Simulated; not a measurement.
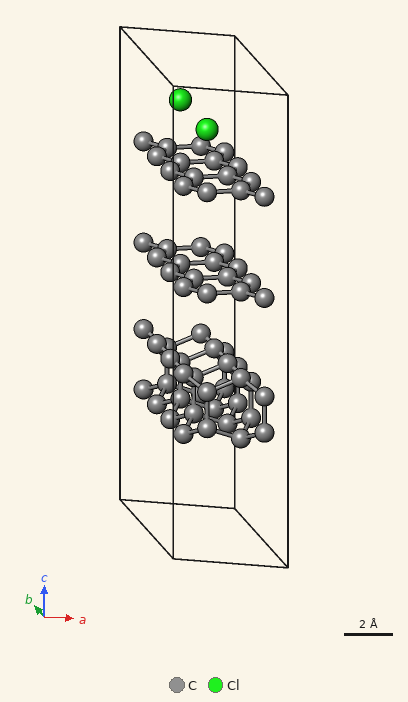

**Figure 1.** The structure (ball-and-stick view of the 1 × 2 repeat of the cell, with the vacuum cut short, seen slightly off an axis).

# Single-point calculation, with input and output: C32Cl (part 1 of 2)

C32Cl (slab, 33 atoms in the cell), computed with DFT, RPBE, plane waves, PAW, PAW set soft_1, spin-polarised.

The structure derives from an entry of the Crystallography Open Database. Figures and captions count atoms from 1; the log counts them from 0 in places.

**Log**
```
band count auto-derived: 102 (N_el = 135.0; filled up to band 68; 101 by the electrons, moments and atoms)
Engine: dft, x86_64-unknown-linux-gnu
Pseudopotentials: kind: paw
Pseudopotential: C, paw, valence charge 4, recommended cutoff 420 eV (normal), [file]
Pseudopotential: Cl, paw, valence charge 7, recommended cutoff 420 eV (normal), [file]
Functional definition: RPBE
  parameter kappa = 0.804
  parameter beta = 0.06672455060314922
  exchange = rpbe_x(kappa = kappa, mu = beta*pi^2/3)
  correlation = pbe_c(beta = beta)
Crystal: 33 atoms, lattice volume = 573.344 Å³
Basis set: ecut = 420 eV, 11313 PW (Γ), exchange–correlation on 144×144×720 points (64 copies of the dense FFT grid, shifted against one another)
Bands: 102, of which v1, the nominal top of the filled ones, is band 68 counted from 1 (67 counted from 0)
Symmetry: 6 space group operations
k-points: 7 of 36 (time reversal used)
Non-local potential: C, projectors of the file, l = 0: 2, l = 1: 2, l = 2: 1
Non-local potential: Cl, projectors of the file, l = 0: 2, l = 1: 2, l = 2: 1
PAW form: soft (Blöchl's): semilocal exchange-correlation on the pseudo side does not see the compensation charge
PAW frozen core: C, regenerated for the run's functional, and the local potential with it (the file was generated under x = pbe(κ = 0.804, μ = 0.2195149727645171), c = pbe(β = 0.06672455060314922))
PAW frozen core: Cl, regenerated for the run's functional, and the local potential with it (the file was generated under x = pbe(κ = 0.804, μ = 0.2195149727645171), c = pbe(β = 0.06672455060314922))
PAW one-centre angular grid: C, 110 points (default); XC on 64 Gauss nodes
PAW one-centre angular grid: Cl, 110 points (default); XC on 64 Gauss nodes
Starting moments: Σ|m| = 1 μB on 1 of 33 sites
Initial wavefunctions: pseudopotential atomic-orbital guess
Functional: x = rpbe, c = pbe(β = 0.06672455060314922)
SCF iter   1: F=—  HF=-9145.743235 eV  |F-HF|=—  |Δ(HF+E_count)|=         —  Δρ=3.91e-2 (↑3.83e-2 ↓3.91e-2)  dr2=3.57e1  dr2_m=8.29e-2  M=1.266 μB ∫|m|=1.609 μB  β_m=1.00  ethr=3.10e-3  p=0.000 e·Å  D=1.65e-8 V/Å  ΔV_dip=-0.00 eV  dr2_dipole=4.74e0  V_vac-E_F(+/−)=8.11/8.11 eV  ⟨swp⟩=7.1  Hψ=7045  notcnv=0  defer=201
efield: sawtooth ramp at fractional position 0.8889 (placed from the atoms, in the widest stretch of the axis that holds none; the zero of the levels goes with the place), width 0.0400; the density the first Hamiltonian is built on has a dipole p = 0.000 e·Å; the dipole correction subtracts the counter field D = 1.65e-8 V/Å, which shifts the + side's vacuum level by -0.00 eV against the − side's; the planar-averaged density in the ramp window peaks in size at 1.3e-6 e/Å³
preconditioner: auto → none  [metal: no gap  n_scr=94 (ndim 8)  ℏωp=18.0 eV  f_vac=0.418  sad-step TF]
SCF iter   2: F=—  HF=-9141.441209 eV  |F-HF|=—  |Δ(HF+E_count)|=    4.30e0  Δρ=2.91e-2 (↑2.81e-2 ↓2.91e-2)  dr2=1.71e1  dr2_m=6.80e-2  M=0.841 μB ∫|m|=1.198 μB  β_m=0.30  ethr=3.10e-3  p=-0.000 e·Å  D=-2.32e-5 V/Å  ΔV_dip=0.00 eV  dr2_dipole=7.54e-6  V_vac-E_F(+/−)=7.95/7.95 eV  ⟨swp⟩=2.0  Hψ=2309  notcnv=0  defer=373  κ⁻¹=1.0e0(r=1)
SCF iter   3: F=—  HF=-9157.761535 eV  |F-HF|=—  |Δ(HF+E_count)|=    1.63e1  Δρ=5.39e-2 (↑5.39e-2 ↓4.27e-2)  dr2=1.23e3  dr2_m=3.76e-1  M=0.113 μB ∫|m|=0.183 μB  β_m=0.30  ethr=3.10e-3  p=-0.775 e·Å  D=-2.45e-1 V/Å  ΔV_dip=6.42 eV  dr2_dipole=1.20e3  V_vac-E_F(+/−)=10.99/4.57 eV  ⟨swp⟩=3.1  Hψ=2603  notcnv=0  defer=374  κ⁻¹=1.1e-3(r=2)
SCF iter   4: F=—  HF=-9136.259406 eV  |F-HF|=—  |Δ(HF+E_count)|=    2.15e1  Δρ=1.27e-2 (↑1.15e-2 ↓1.27e-2)  dr2=2.50e1  dr2_m=6.17e-3  M=0.680 μB ∫|m|=1.057 μB  β_m=1.00  ethr=3.10e-3  p=-0.131 e·Å  D=-4.12e-2 V/Å  ΔV_dip=1.08 eV  dr2_dipole=5.18e0  V_vac-E_F(+/−)=8.24/7.16 eV  ⟨swp⟩=2.4  Hψ=2334  notcnv=0  defer=387  κ⁻¹=4.5e-4(r=3)
SCF iter   5: F=—  HF=-9137.449533 eV  |F-HF|=—  |Δ(HF+E_count)|=    1.19e0  Δρ=2.08e-2 (↑1.91e-2 ↓2.08e-2)  dr2=5.98e1  dr2_m=5.96e-2  M=0.376 μB ∫|m|=0.503 μB  β_m=0.30  ethr=3.10e-3  p=-0.268 e·Å  D=-8.46e-2 V/Å  ΔV_dip=2.22 eV  dr2_dipole=2.50e-1  V_vac-E_F(+/−)=8.14/5.92 eV  ⟨swp⟩=2.3  Hψ=1822  notcnv=0  defer=376  κ⁻¹=2.2e-4(r=4)
SCF iter   6: F=—  HF=-9135.469694 eV  |F-HF|=—  |Δ(HF+E_count)|=    1.98e0  Δρ=1.15e-2 (↑6.33e-3 ↓1.15e-2)  dr2=1.52e1  dr2_m=9.40e-2  M=0.010 μB ∫|m|=0.240 μB  β_m=0.30  ethr=3.10e-3  p=-0.172 e·Å  D=-5.43e-2 V/Å  ΔV_dip=1.42 eV  dr2_dipole=1.09e1  V_vac-E_F(+/−)=7.86/6.43 eV  ⟨swp⟩=2.0  Hψ=1698  notcnv=0  defer=384  κ⁻¹=2.1e-5(r=5)
SCF iter   7: F=—  HF=-9135.254152 eV  |F-HF|=—  |Δ(HF+E_count)|=   2.16e-1  Δρ=4.29e-3 (↑4.05e-3 ↓4.29e-3)  dr2=2.77e0  dr2_m=9.91e-3  M=0.519 μB ∫|m|=0.709 μB  β_m=0.30  ethr=3.10e-3  p=-0.233 e·Å  D=-7.35e-2 V/Å  ΔV_dip=1.93 eV  dr2_dipole=2.18e0  V_vac-E_F(+/−)=8.09/6.16 eV  ⟨swp⟩=1.0  Hψ=1036  notcnv=0  defer=384  κ⁻¹=1.4e-5(r=6)
SCF iter   8: F=—  HF=-9135.398822 eV  |F-HF|=—  |Δ(HF+E_count)|=   1.45e-1  Δρ=1.01e-2 (↑2.26e-3 ↓1.01e-2)  dr2=8.46e0  dr2_m=1.43e-1  M=1.262 μB ∫|m|=1.545 μB  β_m=1.00  ethr=2.05e-3  p=-0.312 e·Å  D=-9.84e-2 V/Å  ΔV_dip=2.58 eV  dr2_dipole=7.39e0  V_vac-E_F(+/−)=8.13/5.55 eV  ⟨swp⟩=1.6  Hψ=1668  notcnv=0  defer=386  κ⁻¹=5.7e-6(r=7)
SCF iter   9: F=—  HF=-9135.477393 eV  |F-HF|=—  |Δ(HF+E_count)|=   7.86e-2  Δρ=7.66e-3 (↑4.13e-3 ↓7.66e-3)  dr2=1.21e1  dr2_m=2.09e-2  M=1.533 μB ∫|m|=1.879 μB  β_m=1.00  ethr=2.05e-3  p=-0.287 e·Å  D=-9.06e-2 V/Å  ΔV_dip=2.38 eV  dr2_dipole=9.93e0  V_vac-E_F(+/−)=7.88/5.50 eV  ⟨swp⟩=1.7  Hψ=1071  notcnv=0  defer=386  κ⁻¹=6.1e-7(r=8)
SCF iter  10: F=—  HF=-9135.337835 eV  |F-HF|=—  |Δ(HF+E_count)|=   1.40e-1  Δρ=6.29e-3 (↑4.68e-3 ↓6.29e-3)  dr2=8.67e-1  dr2_m=1.07e-1  M=0.916 μB ∫|m|=1.514 μB  β_m=0.30  ethr=2.05e-3  p=-0.235 e·Å  D=-7.41e-2 V/Å  ΔV_dip=1.94 eV  dr2_dipole=7.00e-2  V_vac-E_F(+/−)=7.52/5.58 eV  ⟨swp⟩=1.3  Hψ=1404  notcnv=0  defer=380  κ⁻¹=6.2e-7(r=8)
SCF iter  11: F=—  HF=-9135.353771 eV  |F-HF|=—  |Δ(HF+E_count)|=   1.59e-2  Δρ=5.08e-3 (↑4.05e-3 ↓5.08e-3)  dr2=2.16e-1  dr2_m=9.56e-2  M=0.791 μB ∫|m|=1.735 μB  β_m=0.30  ethr=6.43e-4  p=-0.206 e·Å  D=-6.49e-2 V/Å  ΔV_dip=1.70 eV  dr2_dipole=1.42e-2  V_vac-E_F(+/−)=7.34/5.64 eV  ⟨swp⟩=1.5  Hψ=1492  notcnv=0  defer=374  κ⁻¹=1.4e-6(r=8)
SCF iter  12: F=—  HF=-9135.392779 eV  |F-HF|=—  |Δ(HF+E_count)|=   3.90e-2  Δρ=6.15e-3 (↑2.51e-3 ↓6.15e-3)  dr2=8.62e-1  dr2_m=9.18e-2  M=0.744 μB ∫|m|=1.931 μB  β_m=0.30  ethr=1.60e-4  p=-0.196 e·Å  D=-6.19e-2 V/Å  ΔV_dip=1.63 eV  dr2_dipole=8.30e-1  V_vac-E_F(+/−)=7.37/5.75 eV  ⟨swp⟩=2.1  Hψ=2080  notcnv=0  defer=377  κ⁻¹=1.8e-5(r=8)
SCF iter  13: F=—  HF=-9135.432687 eV  |F-HF|=—  |Δ(HF+E_count)|=   3.99e-2  Δρ=4.13e-3 (↑4.08e-3 ↓4.13e-3)  dr2=2.28e-1  dr2_m=8.66e-2  M=0.797 μB ∫|m|=2.379 μB  β_m=0.30  ethr=1.60e-4  p=-0.223 e·Å  D=-7.05e-2 V/Å  ΔV_dip=1.85 eV  dr2_dipole=1.87e-1  V_vac-E_F(+/−)=7.46/5.61 eV  ⟨swp⟩=2.0  Hψ=1471  notcnv=0  defer=386  κ⁻¹=2.4e-5(r=8)
SCF iter  14: F=—  HF=-9135.498377 eV  |F-HF|=—  |Δ(HF+E_count)|=   6.57e-2  Δρ=5.23e-3 (↑4.05e-3 ↓5.23e-3)  dr2=5.76e-1  dr2_m=1.08e-1  M=0.718 μB ∫|m|=2.673 μB  β_m=1.16  ethr=1.60e-4  p=-0.215 e·Å  D=-6.80e-2 V/Å  ΔV_dip=1.78 eV  dr2_dipole=5.94e-1  V_vac-E_F(+/−)=7.46/5.68 eV  ⟨swp⟩=1.5  Hψ=1395  notcnv=0  defer=386
Mixer restart at iter 14: flushing history
spin-set hold released at iteration 14 (site moments contracting): the magnetisation degrees of freedom join the quasi-Newton model from the next iteration; the mixer history was flushed
SCF iter  15: F=—  HF=-9152.093742 eV  |F-HF|=—  |Δ(HF+E_count)|=    1.66e1  Δρ=4.53e-2 (↑4.53e-2 ↓4.10e-2)  dr2=9.80e2  dr2_m=3.38e-1  M=-0.108 μB ∫|m|=0.711 μB  β_m=1.10  ethr=1.60e-4  p=-0.798 e·Å  D=-2.52e-1 V/Å  ΔV_dip=6.61 eV  dr2_dipole=9.81e2  V_vac-E_F(+/−)=10.28/3.67 eV  ⟨swp⟩=4.4  Hψ=2769  notcnv=0  defer=383  κ⁻¹=1.0e0(r=1)
SCF iter  16: F=—  HF=-9135.749308 eV  |F-HF|=—  |Δ(HF+E_count)|=    1.63e1  Δρ=5.67e-3 (↑5.67e-3 ↓4.79e-3)  dr2=6.21e-1  dr2_m=1.36e-1  M=0.723 μB ∫|m|=3.899 μB  β_m=1.18  ethr=1.60e-4  p=-0.234 e·Å  D=-7.39e-2 V/Å  ΔV_dip=1.94 eV  dr2_dipole=4.71e-1  V_vac-E_F(+/−)=7.63/5.69 eV  ⟨swp⟩=3.0  Hψ=2747  notcnv=0  defer=375  κ⁻¹=1.1e-5(r=2)
SCF iter  17: F=—  HF=-9135.791404 eV  |F-HF|=—  |Δ(HF+E_count)|=   4.21e-2  Δρ=5.37e-3 (↑5.37e-3 ↓5.08e-3)  dr2=5.40e-1  dr2_m=1.37e-1  M=0.727 μB ∫|m|=4.087 μB  β_m=1.20  ethr=1.60e-4  p=-0.233 e·Å  D=-7.36e-2 V/Å  ΔV_dip=1.93 eV  dr2_dipole=5.05e-1  V_vac-E_F(+/−)=7.65/5.72 eV  ⟨swp⟩=1.1  Hψ=1654  notcnv=0  defer=374  κ⁻¹=1.6e-6(r=3)
SCF iter  18: F=—  HF=-9135.848558 eV  |F-HF|=—  |Δ(HF+E_count)|=   5.72e-2  Δρ=5.56e-3 (↑5.56e-3 ↓4.79e-3)  dr2=4.65e-1  dr2_m=1.35e-1  M=0.744 μB ∫|m|=4.323 μB  β_m=1.20  ethr=1.60e-4  p=-0.237 e·Å  D=-7.46e-2 V/Å  ΔV_dip=1.96 eV  dr2_dipole=3.78e-1  V_vac-E_F(+/−)=7.65/5.69 eV  ⟨swp⟩=2.0  Hψ=1086  notcnv=0  defer=374  κ⁻¹=1.3e-7(r=4)
SCF iter  19: F=—  HF=-9136.089729 eV  |F-HF|=—  |Δ(HF+E_count)|=   2.41e-1  Δρ=4.79e-3 (↑4.79e-3 ↓4.38e-3)  dr2=3.33e-1  dr2_m=1.04e-1  M=0.768 μB ∫|m|=5.156 μB  β_m=1.20  ethr=1.60e-4  p=-0.230 e·Å  D=-7.27e-2 V/Å  ΔV_dip=1.91 eV  dr2_dipole=2.33e-1  V_vac-E_F(+/−)=7.52/5.61 eV  ⟨swp⟩=2.6  Hψ=1974  notcnv=0  defer=374  κ⁻¹=8.9e-8(r=5)
SCF iter  20: F=—  HF=-9136.413929 eV  |F-HF|=—  |Δ(HF+E_count)|=   3.24e-1  Δρ=1.96e-3 (↑1.34e-3 ↓1.96e-3)  dr2=2.33e-1  dr2_m=8.20e-3  M=0.805 μB ∫|m|=6.545 μB  β_m=1.20  ethr=1.60e-4  p=-0.230 e·Å  D=-7.27e-2 V/Å  ΔV_dip=1.91 eV  dr2_dipole=1.27e-1  V_vac-E_F(+/−)=7.44/5.53 eV  ⟨swp⟩=3.4  Hψ=2843  notcnv=0  defer=392  κ⁻¹=7.5e-8(r=6)
SCF iter  21: F=—  HF=-9136.429708 eV  |F-HF|=—  |Δ(HF+E_count)|=   1.58e-2  Δρ=9.04e-4 (↑7.83e-4 ↓9.04e-4)  dr2=1.10e-1  dr2_m=6.00e-4  M=0.845 μB ∫|m|=6.674 μB  β_m=1.20  ethr=1.60e-4  p=-0.244 e·Å  D=-7.69e-2 V/Å  ΔV_dip=2.02 eV  dr2_dipole=8.79e-2  V_vac-E_F(+/−)=7.52/5.51 eV  ⟨swp⟩=2.0  Hψ=1167  notcnv=0  defer=392  κ⁻¹=6.2e-8(r=7)
SCF iter  22: F=—  HF=-9136.427534 eV  |F-HF|=—  |Δ(HF+E_count)|=   2.17e-3  Δρ=1.39e-3 (↑1.39e-3 ↓1.03e-3)  dr2=9.40e-2  dr2_m=6.37e-3  M=0.843 μB ∫|m|=6.476 μB  β_m=1.20  ethr=8.18e-5  p=-0.250 e·Å  D=-7.89e-2 V/Å  ΔV_dip=2.07 eV  dr2_dipole=7.81e-2  V_vac-E_F(+/−)=7.57/5.50 eV  ⟨swp⟩=2.8  Hψ=1866  notcnv=0  defer=392  κ⁻¹=6.2e-8(r=8)
SCF iter  23: F=—  HF=-9136.452764 eV  |F-HF|=—  |Δ(HF+E_count)|=   2.52e-2  Δρ=4.17e-4 (↑3.54e-4 ↓4.17e-4)  dr2=3.08e-2  dr2_m=1.57e-4  M=0.850 μB ∫|m|=6.795 μB  β_m=1.20  ethr=6.97e-5  p=-0.256 e·Å  D=-8.07e-2 V/Å  ΔV_dip=2.12 eV  dr2_dipole=2.30e-2  V_vac-E_F(+/−)=7.54/5.43 eV  ⟨swp⟩=3.0  Hψ=2023  notcnv=0  defer=392  κ⁻¹=1.2e-7(r=8)
SCF iter  24: F=—  HF=-9136.446345 eV  |F-HF|=—  |Δ(HF+E_count)|=   6.42e-3  Δρ=9.43e-4 (↑9.43e-4 ↓8.78e-4)  dr2=1.99e-2  dr2_m=4.03e-3  M=0.868 μB ∫|m|=6.615 μB  β_m=1.20  ethr=2.28e-5  p=-0.262 e·Å  D=-8.26e-2 V/Å  ΔV_dip=2.17 eV  dr2_dipole=1.46e-2  V_vac-E_F(+/−)=7.56/5.39 eV  ⟨swp⟩=3.0  Hψ=2228  notcnv=0  defer=392  κ⁻¹=1.8e-3(r=8)
SCF iter  25: F=—  HF=-9136.444304 eV  |F-HF|=—  |Δ(HF+E_count)|=   2.04e-3  Δρ=1.12e-3 (↑9.48e-4 ↓1.12e-3)  dr2=2.45e-2  dr2_m=5.31e-3  M=0.858 μB ∫|m|=7.001 μB  β_m=1.20  ethr=1.47e-5  p=-0.262 e·Å  D=-8.26e-2 V/Å  ΔV_dip=2.17 eV  dr2_dipole=1.97e-2  V_vac-E_F(+/−)=7.49/5.32 eV  ⟨swp⟩=4.0  Hψ=2466  notcnv=0  defer=392  κ⁻¹=1.5e-3(r=8)
SCF iter  26: F=—  HF=-9136.449781 eV  |F-HF|=—  |Δ(HF+E_count)|=   5.48e-3  Δρ=8.90e-4 (↑7.24e-4 ↓8.90e-4)  dr2=2.35e-2  dr2_m=3.12e-3  M=0.859 μB ∫|m|=6.955 μB  β_m=1.20  ethr=1.47e-5  p=-0.262 e·Å  D=-8.25e-2 V/Å  ΔV_dip=2.17 eV  dr2_dipole=1.99e-2  V_vac-E_F(+/−)=7.49/5.32 eV  ⟨swp⟩=2.0  Hψ=1645  notcnv=0  defer=392  κ⁻¹=2.6e-5(r=8)
SCF iter  27: F=—  HF=-9136.448511 eV  |F-HF|=—  |Δ(HF+E_count)|=   1.27e-3  Δρ=1.03e-3 (↑8.68e-4 ↓1.03e-3)  dr2=2.51e-2  dr2_m=4.34e-3  M=0.859 μB ∫|m|=6.974 μB  β_m=1.20  ethr=1.47e-5  p=-0.254 e·Å  D=-8.02e-2 V/Å  ΔV_dip=2.10 eV  dr2_dipole=2.28e-2  V_vac-E_F(+/−)=7.49/5.39 eV  ⟨swp⟩=2.0  Hψ=1116  notcnv=0  defer=392  κ⁻¹=4.3e-5(r=8)
SCF iter  28: F=—  HF=-9136.452060 eV  |F-HF|=—  |Δ(HF+E_count)|=   3.55e-3  Δρ=7.86e-4 (↑6.47e-4 ↓7.86e-4)  dr2=1.94e-2  dr2_m=2.40e-3  M=0.866 μB ∫|m|=6.936 μB  β_m=1.20  ethr=1.47e-5  p=-0.257 e·Å  D=-8.12e-2 V/Å  ΔV_dip=2.13 eV  dr2_dipole=1.83e-2  V_vac-E_F(+/−)=7.49/5.36 eV  ⟨swp⟩=2.0  Hψ=1166  notcnv=0  defer=392  κ⁻¹=1.2e-4(r=8)
SCF iter  29: F=—  HF=-9136.451037 eV  |F-HF|=—  |Δ(HF+E_count)|=   1.02e-3  Δρ=2.48e-4 (↑1.89e-4 ↓2.48e-4)  dr2=5.70e-3  dr2_m=1.40e-4  M=0.881 μB ∫|m|=6.865 μB  β_m=1.20  ethr=1.43e-5  p=-0.286 e·Å  D=-9.03e-2 V/Å  ΔV_dip=2.37 eV  dr2_dipole=5.94e-3  V_vac-E_F(+/−)=7.49/5.12 eV  ⟨swp⟩=3.0  Hψ=2058  notcnv=0  defer=392  κ⁻¹=1.9e-4(r=8)
SCF iter  30: F=—  HF=-9136.449761 eV  |F-HF|=—  |Δ(HF+E_count)|=   1.28e-3  Δρ=1.27e-4 (↑8.54e-5 ↓1.27e-4)  dr2=1.38e-3  dr2_m=3.23e-5  M=0.891 μB ∫|m|=6.877 μB  β_m=1.20  ethr=4.22e-6  p=-0.304 e·Å  D=-9.60e-2 V/Å  ΔV_dip=2.52 eV  dr2_dipole=9.66e-4  V_vac-E_F(+/−)=7.49/4.98 eV  ⟨swp⟩=2.3  Hψ=1876  notcnv=0  defer=392  κ⁻¹=7.8e-5(r=8)
SCF iter  31: F=—  HF=-9136.449544 eV  |F-HF|=—  |Δ(HF+E_count)|=   2.18e-4  Δρ=6.58e-5 (↑5.71e-5 ↓6.58e-5)  dr2=3.87e-4  dr2_m=6.26e-6  M=0.897 μB ∫|m|=6.882 μB  β_m=1.20  ethr=1.02e-6  p=-0.309 e·Å  D=-9.77e-2 V/Å  ΔV_dip=2.56 eV  dr2_dipole=3.11e-4  V_vac-E_F(+/−)=7.49/4.93 eV  ⟨swp⟩=2.0  Hψ=1390  notcnv=0  defer=392  κ⁻¹=8.9e-5(r=8)
SCF iter  32: F=—  HF=-9136.449512 eV  |F-HF|=—  |Δ(HF+E_count)|=   3.19e-5  Δρ=2.94e-5 (↑2.20e-5 ↓2.94e-5)  dr2=1.77e-5  dr2_m=6.59e-7  M=0.904 μB ∫|m|=6.890 μB  β_m=1.20  ethr=2.87e-7  p=-0.316 e·Å  D=-9.96e-2 V/Å  ΔV_dip=2.61 eV  dr2_dipole=5.46e-6  V_vac-E_F(+/−)=7.49/4.88 eV  ⟨swp⟩=2.8  Hψ=1872  notcnv=0  defer=392  κ⁻¹=8.6e-5(r=8)
SCF iter  33: F=—  HF=-9136.449339 eV  |F-HF|=—  |Δ(HF+E_count)|=   1.73e-4  Δρ=1.22e-5 (↑1.14e-5 ↓1.22e-5)  dr2=1.02e-5  dr2_m=1.65e-7  M=0.905 μB ∫|m|=6.889 μB  β_m=1.20  ethr=1.31e-8  p=-0.315 e·Å  D=-9.95e-2 V/Å  ΔV_dip=2.61 eV  dr2_dipole=2.14e-6  V_vac-E_F(+/−)=7.49/4.88 eV  ⟨swp⟩=3.0  Hψ=2155  notcnv=0  defer=392  κ⁻¹=6.5e-5(r=8)
SCF iter  34: F=—  HF=-9136.449340 eV  |F-HF|=—  |Δ(HF+E_count)|=   1.29e-6  Δρ=5.28e-6 (↑4.24e-6 ↓5.28e-6)  dr2=6.89e-7  dr2_m=2.54e-8  M=0.903 μB ∫|m|=6.887 μB  β_m=1.20  ethr=7.58e-9  p=-0.315 e·Å  D=-9.94e-2 V/Å  ΔV_dip=2.61 eV  dr2_dipole=2.37e-7  V_vac-E_F(+/−)=7.49/4.88 eV  ⟨swp⟩=2.5  Hψ=1569  notcnv=0  defer=392  κ⁻¹=2.2e-5(r=8)
SCF iter  35: F=—  HF=-9136.449341 eV  |F-HF|=—  |Δ(HF+E_count)|=   1.03e-6  Δρ=2.43e-6 (↑2.12e-6 ↓2.43e-6)  dr2=1.67e-7  dr2_m=3.99e-9  M=0.904 μB ∫|m|=6.887 μB  β_m=1.20  ethr=5.11e-10  p=-0.315 e·Å  D=-9.95e-2 V/Å  ΔV_dip=2.61 eV  dr2_dipole=9.69e-9  V_vac-E_F(+/−)=7.49/4.88 eV  ⟨swp⟩=3.1  Hψ=2030  notcnv=0  defer=392  κ⁻¹=4.8e-6(r=8)
iter 36 met the thresholds in force, and the SCF goes on: an eigenvalue changes by 51.26 meV, over its tolerance of 10.00 meV (output.eigenvalues, Limitations)
SCF iter  36: F=-9136.449341 eV  HF=-9136.449341 eV  |F-HF|=3.68e-8  |Δ(HF+E_count)|=   1.69e-7  Δρ=1.12e-6 (↑1.08e-6 ↓1.12e-6)  dr2=1.01e-8  dr2_m=8.87e-10  M=0.904 μB ∫|m|=6.887 μB  β_m=1.20  ethr=7.41e-11  p=-0.315 e·Å  D=-9.95e-2 V/Å  ΔV_dip=2.61 eV  dr2_dipole=4.08e-11  V_vac-E_F(+/−)=7.49/4.88 eV  ⟨swp⟩=35.1  Hψ=11436  notcnv=0  κ⁻¹=7.5e-7(r=8)
iter 37 met the thresholds in force, and the SCF goes on: an eigenvalue changes by 51.26 meV, over its tolerance of 10.00 meV (output.eigenvalues, Limitations)
SCF iter  37: F=-9136.449341 eV  HF=-9136.449341 eV  |F-HF|=5.85e-9  |Δ(HF+E_count)|=   3.82e-8  Δρ=5.29e-7 (↑4.91e-7 ↓5.29e-7)  dr2=2.03e-9  dr2_m=3.05e-10  M=0.904 μB ∫|m|=6.887 μB  β_m=1.00  ethr=7.45e-12  p=-0.315 e·Å  D=-9.95e-2 V/Å  ΔV_dip=2.61 eV  dr2_dipole=8.27e-12  V_vac-E_F(+/−)=7.49/4.88 eV  ⟨swp⟩=6.3  Hψ=4000  notcnv=0
Mixer restart at iter 37: flushing history
iter 38 met the thresholds in force, and the SCF goes on: an eigenvalue changes by 11.05 meV, over its tolerance of 10.00 meV (output.eigenvalues, Limitations)
SCF iter  38: F=-9136.449341 eV  HF=-9136.449341 eV  |F-HF|=1.26e-8  |Δ(HF+E_count)|=   8.45e-9  Δρ=4.67e-7 (↑3.01e-7 ↓4.67e-7)  dr2=1.35e-8  dr2_m=4.07e-10  M=0.904 μB ∫|m|=6.887 μB  β_m=1.00  ethr=1.50e-12  p=-0.315 e·Å  D=-9.95e-2 V/Å  ΔV_dip=2.61 eV  dr2_dipole=1.56e-12  V_vac-E_F(+/−)=7.49/4.88 eV  ⟨swp⟩=1.0  Hψ=3910  notcnv=0  κ⁻¹=1.0e0(r=1)
SCF iter  39: F=-9136.449341 eV  HF=-9136.449341 eV  |F-HF|=2.14e-8  |Δ(HF+E_count)|=  7.44e-10  Δρ=6.05e-7 (↑3.24e-7 ↓6.05e-7)  dr2=2.30e-8  dr2_m=6.24e-10  M=0.904 μB ∫|m|=6.887 μB  ethr=1.50e-12  p=-0.315 e·Å  D=-9.95e-2 V/Å  ΔV_dip=2.61 eV  dr2_dipole=2.26e-10  V_vac-E_F(+/−)=7.49/4.88 eV  ⟨swp⟩=1.0  Hψ=3752  notcnv=0
SCF 1 converged in 39 iterations: F = -9136.449341 eV  dr2 = 2.30e-8
  greatest PAW one-centre occupation: 0.921 electrons in one spin orbital (limit 2), on the Cl atom at site 32 (counted from 0), in its partial waves of l = 0
```

The run behind this (33 atoms in its input) took 51 s (wall time) on 4 threads of AMD EPYC 7R43 (Zen 3), with a peak memory of 2.1 GiB. The command was `dft run input.yaml --threads 4 --pin off --max-ram 12288MiB --backend cpu --events-out ev --progress --plain --runs-dir out`. The host was shared with other jobs. The program was a development build.
